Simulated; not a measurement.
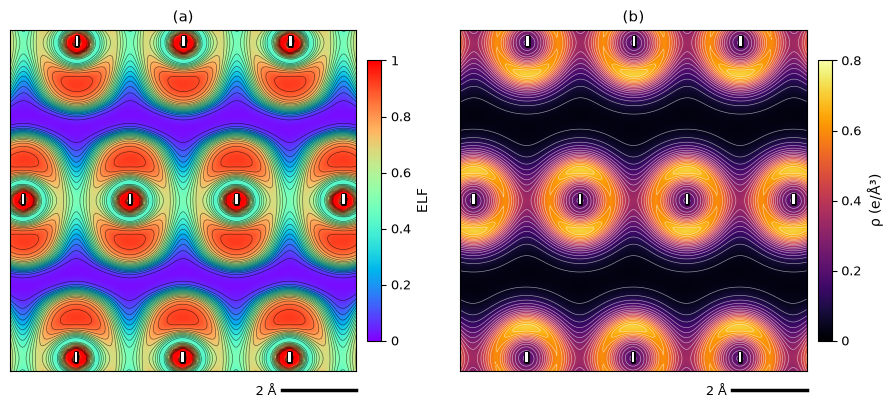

The picture shows: I. (a) electron localisation function; (b) valence pseudo-density on the (110) plane of the conventional cell.

Space group C2/m; a structure from a database of computed crystals, not necessarily the ambient phase.

Computed with Kohn-Sham DFT of a periodic cell, PBE, built-in PAW large core.

**Read the bonding off the picture.**

- Atoms in the plane: I.
- I–I (2.88 Å): ρ is about 0.34 e/Å³ halfway; the ELF is about 0.50 at the midpoint.
- Between the atoms the lowest density in this plane is 0.02 e/Å³.
- The ELF also peaks beside I, away from the bonds: lone-pair regions.

The run behind this (2 atoms in its input) took 6.9 s (wall time) on 2 threads of Arm Neoverse V2. The host was shared, so the time is rough. The program was a development build.
